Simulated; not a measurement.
# Ta2O5 (Pmmm): band gap by G0W0 on PBE, part 2 of 3

Wanted: the gap of Ta2O5 (Pmmm) with a many-body correction, and the time that it takes.

PBE, then G0W0 on it, plane waves, PAW. Known limits of the many-body steps: finite bands, screening cutoff and k mesh; no spin-orbit coupling in G0W0.

So far. Step 2 (Bands along the symmetry lines): Over mesh and path the gap is 0.211 eV, from k = (0.500, 0.500, 0.500) to k = (0.500, 0.000, 0.000). The least direct gap found is 0.381 eV, at k = (0.500, 0.500, 0.000). The pressure in this cell is 9 GPa; the cell is kept.

**3. The quasiparticle correction**

G0W0 replaces the xc potential by a self-energy built once from the orbitals of the start. Levels are corrected in the window of bands that the input names, at points of the mesh.

This step: G0W0 on PBE, plane waves, PAW.

input.yaml

```yaml
crystal:
  lattice:
    - [3.677, 0.0, 0.0]
    - [0.0, 3.897, 0.0]
    - [0.0, 0.0, 6.217]
  atoms:
    - { symbol: Ta, position: [0.5, 0.0, 0.5] }
    - { symbol: Ta, position: [0.0, 0.0, 0.0] }
    - { symbol: O, position: [0.0, 0.0, 0.319] }
    - { symbol: O, position: [0.0, 0.0, 0.681] }
    - { symbol: O, position: [0.5, 0.5, 0.5] }
    - { symbol: O, position: [0.5, 0.0, 0.0] }
    - { symbol: O, position: [0.0, 0.5, 0.0] }
kpoints:
  mp_grid: { grid: [4, 4, 4] }
hamiltonian:
  xc: pbe
scf:
  occupations: { method: fixed }
gw:
  n_empty_bands: 572
  ecut_chi: 200.0
  qp_bands: [v2, c2]
  qp_kpoints: band_edges
  screening: { model: contour_deformation }
```

Started as:

```sh
$ dft run input.yaml --threads 3 --pin off --max-ram 64512MiB --backend cuda --events-out ev --progress --plain --runs-dir out --devices 1 --max-vram 24GiB  # rebuilt from the run's record
```

Numbers of over 12 decimals in the logs are rounded to 6 here.

What it wrote:

```text
GPUs: using 1 of 1 available (devices: 1).
[...]
GPU FFT provider: cuFFT
GPU libraries: cuBLAS 13.8.2, cuFFT 12.4.0, cuSOLVER 12.3.4
Crystal: 7 atoms, lattice volume = 89.085 Å³
Basis set: ecut = 420 eV, 1749 PW (Γ)
Bands: 35, of which v1, the nominal top of the filled ones, is band 28 counted from 1 (27 counted from 0)
Symmetry: 8 space group operations
[...]
k-points: 27 of 64
[...]
GPU buffer pool allocated for 30375 grid points (all kernels)
[...]
SCF iter   1: F=—  HF=-22706.716615 eV  |F-HF|=—  |Δ(HF+E_count)|=         —  Δρ=8.38e-3  dr2=7.73e-2  ethr=1.77e-3  ⟨swp⟩=4.6  Hψ=3578  notcnv=0  defer=124
[...]
SCF iter   9: F=-22706.700552 eV  HF=-22706.700552 eV  |F-HF|=1.69e-8  |Δ(HF+E_count)|=   2.07e-7  Δρ=3.67e-6  dr2=1.42e-8  ethr=1.79e-10  ⟨swp⟩=8.7  Hψ=2802  notcnv=0
SCF 1 converged in 9 iterations: F = -22706.700552 eV  dr2 = 1.42e-8
[...]
NSCF: frozen V_eff on 27 k-points, pencils in batches of 32, up to order 140
the band table was solved once the SCF had ended and its energy, with any forces and stress, was formed, with the checks that follow a solve (3833 applications of the Hamiltonian). They found nothing against the state; the energy, forces and stress were not computed again (output.eigenvalues in the input reference)
[...]
NSCF: frozen V_eff on 27 k-points
G₀W₀ screening: q 1/27
[... further progress lines ...]
SCF converged after 9 iterations
Free energy (F): -22706.700552 eV
[...]
Internal energy: -22706.700552 eV  (E = F + TS)
E sigma→0 (E₀):  -22706.700552 eV
Fermi energy:    9.269256 eV
[...]
--- Band table (eV; the first three rows and the last of 27) ---
  k-point 0: bands = [... 24 lower, 7.6733, 8.3569, 8.4412, 8.6319, 9.6019, 10.0209, 10.3781, 11.4622, ... 3 higher]
  k-point 1: bands = [... 24 lower, 7.2615, 8.1055, 8.4277, 8.6300, 10.0288, 10.0476, 10.5153, 11.6566, ... 3 higher]
  k-point 2: bands = [... 24 lower, 7.2158, 8.0109, 8.4155, 8.6278, 10.0368, 10.4916, 10.6709, 11.6430, ... 3 higher]
  k-point 26: bands = [... 24 lower, 6.0450, 6.6850, 8.3409, 9.2693, 10.1590, 12.4002, 12.5805, 13.3917, ... 3 higher]
--- G₀W₀: contour deformation, 9 samples at zero and on the imaginary axis and 1 off it, 64 q-points, 572 empty bands' worth ---
  eigenvalues of the whole cell's RPA ε∞ on this k-mesh (on a slab, of 1 + 4πα/V) = 5.5410, 6.7940, 9.7657; static W/v taken at q = 0 is 0.123380
  gw.qp_kpoints: band_edges: 13 of 27 stored k-points solved, in 1 pass; an edge of the gap read off the rows below is read off those points alone
    valence top: of the k-points left out ik 17 came nearest to being solved in a further pass, in band 28 (counted from 1, as in the quasiparticle table): it holds the edge there only if its correction is more favourable than any solved in that band by at least 0.535 eV; those differ by 0.210 eV
    conduction bottom: of the k-points left out ik 1 came nearest to being solved in a further pass, in band 30 (counted from 1, as in the quasiparticle table): it holds the edge there only if its correction is more favourable than any solved in that band by at least 0.614 eV; those differ by 0.217 eV
    ik  band        ε_KS         Σx   Σc(E_QP)       V_xc       Z   E_QP_lin       E_QP  E_QP is
     0    27      8.4412   -27.8673     4.5351   -22.6407  0.7204     7.7399     7.7498  root
     0    28      8.6319   -26.2729     4.7343   -20.9385  0.6901     8.0201     8.0319  root
     0    29      9.6019   -11.3188    -5.2785   -16.9943  0.7471     9.9744     9.9991  root
     0    30     10.0209   -13.4450    -4.9512   -18.8506  0.7579    10.4642    10.4753  root
     3    27      7.8384   -27.0181     4.3892   -22.0787  0.7151     7.2938     7.2882  root
     3    28      8.2610   -25.3774     4.3895   -20.4372  0.6928     7.7148     7.7103  root
     3    29      9.7441   -11.3356    -5.3703   -17.1070  0.7427    10.1232    10.1452  root
     3    30     11.4893   -13.4474    -5.1623   -19.1851  0.7710    12.0594    12.0647  root
     6    27      7.8749   -27.3396     4.3574   -22.4334  0.7212     7.3314     7.3261  root
     6    28      8.4526   -25.9176     4.5789   -20.8214  0.6965     7.9361     7.9354  root
     6    29      9.8392   -11.3528    -5.4907   -17.2529  0.7378    10.2302    10.2487  root
     6    30     11.5168   -13.4791    -5.1821   -19.2421  0.7704    12.0914    12.0977  root
     9    27      8.1567   -27.7492     4.4997   -22.5274  0.7175     7.4172     7.4345  root
     9    28      8.3013   -25.3348     4.3780   -20.3805  0.6956     7.7256     7.7250  root
     9    29      9.9385   -12.6893    -5.3560   -18.4728  0.7298    10.3537    10.3661  root
     9    30      9.9549   -13.7186    -4.7698   -18.9172  0.7426    10.3692    10.3837  root
    15    27      8.4291   -25.8176     4.5746   -20.7134  0.6949     7.9010     7.8996  root
    15    28      8.6927   -26.0202     4.7316   -20.7090  0.6856     8.1091     8.1131  root
    15    29     10.0310   -12.4797    -5.5667   -18.4833  0.7282    10.4586    10.4680  root
    15    30     12.7397   -15.3796    -5.7326   -21.6769  0.6864    13.3071    13.3044  root
    18    27      8.0627   -27.8863     4.5873   -22.5562  0.7179     7.2982     7.3199  root
    18    28      8.1184   -24.6056     4.4201   -19.5773  0.6821     7.5143     7.5101  root
    18    29      9.4590   -12.9108    -4.7979   -18.1118  0.7542     9.8394     9.8621  root
    18    30      9.5801   -12.2854    -5.4900   -18.2121  0.7384    10.0053    10.0169  root
    19    27      8.1165   -24.6309     4.4966   -19.5228  0.6802     7.5079     7.5050  root
    19    28      8.1207   -27.8225     4.5538   -22.5420  0.7152     7.3793     7.3939  root
    19    29      9.4953   -13.0326    -4.7952   -18.2336  0.7530     9.8797     9.9011  root
    19    30      9.8387   -12.6318    -5.5920   -18.6722  0.7299    10.2787    10.2871  root
    20    27      8.1304   -24.7180     4.5306   -19.5769  0.6797     7.5228     7.5200  root
    20    28      8.2099   -27.8730     4.5864   -22.5811  0.7148     7.4942     7.5044  root
    20    29      9.5318   -13.1549    -4.7936   -18.3568  0.7514     9.9200     9.9401  root
    20    30     10.0800   -12.8083    -5.7813   -19.0495  0.7201    10.5342    10.5400  root
    21    27      8.3635   -25.4955     4.5186   -20.4256  0.6923     7.8125     7.8123  root
    21    28      8.6621   -25.2580     4.5926   -20.0742  0.6841     8.0640     8.0708  root
    21    29      9.6118   -12.4231    -5.4412   -18.2974  0.7373    10.0326    10.0449  root
    21    30     11.1171   -14.5459    -4.8962   -19.9400  0.7207    11.6087    11.6151  root
    22    27      8.1638   -25.1086     4.4926   -20.0509  0.6840     7.6060     7.5986  root
    22    28      8.6836   -25.5241     4.7322   -20.1918  0.6841     8.0755     8.0835  root
    22    29      9.8733   -12.6593    -5.6121   -18.7207  0.7282    10.3137    10.3226  root
    22    30     11.1377   -14.5982    -4.9081   -20.0058  0.7196    11.6302    11.6371  root
    24    27      8.4137   -25.7471     4.5683   -20.6412  0.6940     7.8763     7.8761  root
    24    28      9.2686   -26.5011     4.6979   -21.2525  0.6990     8.7151     8.7180  root
    24    29      9.6265   -12.0826    -5.6864   -18.2214  0.7383    10.0698    10.0789  root
    24    30     12.5432   -15.3285    -5.5660   -21.4646  0.6793    13.1013    13.1132  root
    25    27      8.3718   -25.8770     4.5818   -20.7749  0.6940     7.8525     7.8515  root
    25    28      9.2690   -26.5029     4.6997   -21.2524  0.6990     8.7152     8.7181  root
    25    29      9.9029   -12.5744    -5.7141   -18.7456  0.7264    10.3516    10.3599  root
    25    30     12.4825   -16.0663    -5.1767   -21.8835  0.7363    13.1243    13.1230  root
    26    27      8.3409   -25.9969     4.5954   -20.8945  0.6944     7.8362     7.8340  root
    26    28      9.2693   -26.5051     4.7011   -21.2532  0.6989     8.7155     8.7184  root
    26    29     10.1590   -12.8318    -5.8685   -19.1649  0.7154    10.6176    10.6235  root
    26    30     12.4002   -15.9862    -5.2558   -21.8876  0.7371    13.0461    13.0457  root
```

Elapsed: 34 s, on 1 × NVIDIA H100 80GB HBM3 (shared by 3 runs) with 3 threads of AMD EPYC 7R13 (Zen 3), shared host; peak memory 3.1 GiB.

Numbers from this step:

* bands summed: 600
* RPA ε∞ on this mesh (eigenvalues): 5.541, 6.794, 9.766
* plane waves in the screening matrix: 575
* q-points in the mesh: 64
* G0W0 gap over the corrected points: 1.144 eV
* k of the valence top: -0.5, -0.5, -0.5
* k of the conduction bottom: -0.5, 0, 0
* starting gap on the mesh: 0.1898 eV
* Z at the valence top: 0.6989
* Z at the conduction bottom: 0.7542
* least direct G0W0 gap over the corrected points: 1.361 eV

Over 13 of 27 irreducible mesh points the G0W0 gap is 1.144 eV, from k = (-0.500, -0.500, -0.500) to k = (-0.500, 0.000, 0.000). The PBE gap of this run on the mesh is 0.190 eV. The two states that bound the G0W0 gap lie that far apart at the start, so the correction of the gap is 1.144 − 0.190 = +0.954 eV. The start of this run differs from the step before in mesh (6×6×4 and 4×4×4) and occupations.

Labels follow the order of the start: v1 is the top filled band, c1 the lowest empty one; levels that stay degenerate share a row, the window can cut a multiplet, doubted levels are not marked in this list, bands outside the window were not corrected, and the list may be a part of the corrected levels. Levels before and after the correction, in eV, zero at the valence-band top of each column:

```
           conduction bottom  valence top
Kohn-Sham               0.19         0.00
     G0W0               1.14         0.00
```

```
                         level  occupation  energy (eV)
Kohn-Sham        (-0.5 0 0) v2           2       -1.207
Kohn-Sham        (-0.5 0 0) v1           2       -1.151
Kohn-Sham        (-0.5 0 0) c1           0        0.190
Kohn-Sham        (-0.5 0 0) c2           0        0.311
Kohn-Sham  (-0.5 -0.5 -0.5) v2           2       -0.928
Kohn-Sham  (-0.5 -0.5 -0.5) v1           2        0.000
Kohn-Sham  (-0.5 -0.5 -0.5) c1           0        0.890
Kohn-Sham  (-0.5 -0.5 -0.5) c2           0        3.131
     G0W0        (-0.5 0 0) v2           2       -1.399
     G0W0        (-0.5 0 0) v1           2       -1.208
     G0W0        (-0.5 0 0) c1           0        1.144
     G0W0        (-0.5 0 0) c2           0        1.298
     G0W0  (-0.5 -0.5 -0.5) v2           2       -0.884
     G0W0  (-0.5 -0.5 -0.5) v1           2        0.000
     G0W0  (-0.5 -0.5 -0.5) c1           0        1.905
     G0W0  (-0.5 -0.5 -0.5) c2           0        4.327
```

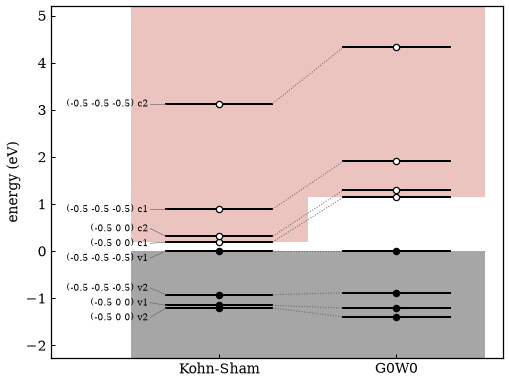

Levels before and after the correction. Shaded: valence and conduction bands. Filled marks are occupied levels, open marks empty ones.

The parts of the quasiparticle energy for the two states that bound the G0W0 gap, in eV on the run's own scale (QP = start + Σx + Σc − Vxc, with Σc at the quasiparticle energy):

```
             edge                         k  band  start       Σx      Σc      Vxc      Z     QP
      valence top  (-0.500, -0.500, -0.500)    28  9.269  −26.505   4.701  −21.253  0.699  8.718
conduction bottom    (-0.500, 0.000, 0.000)    29  9.459  −12.911  −4.798  −18.112  0.754  9.862
```

(Part 2 of 3 ends here.)

[Paths, hosts, dates, memory and timing lines, banners, echoed tables and standing remarks are left out of the program output.]

[Logs are printed without paths, hosts, clocks, repeated set-up lines and the standing remarks that a program may print on its own settings, such as how far it seeks lower states.]

[Runs of the session that timed out or met a known fault of the program may be left out.]

[Cells called generated may have been cut or substituted from an entry of the Crystallography Open Database or the Materials Project.]

[Hosts, paths, dates, database ids (printed as entryN), source tags and the programs' standing remarks are cut or masked in the printed files.]

[Where an RPA ε∞ is given, it is that of the G0W0 mesh and is not shown converged in it. Names of k-points follow the symmetry that the program found, which can be lower than the space group named. Band edges on a path are those of the sampled points; other points can move an edge, and change direct to indirect where valleys lie close.]

[Hybrid gaps are those of their k-mesh and are not shown converged in it.]
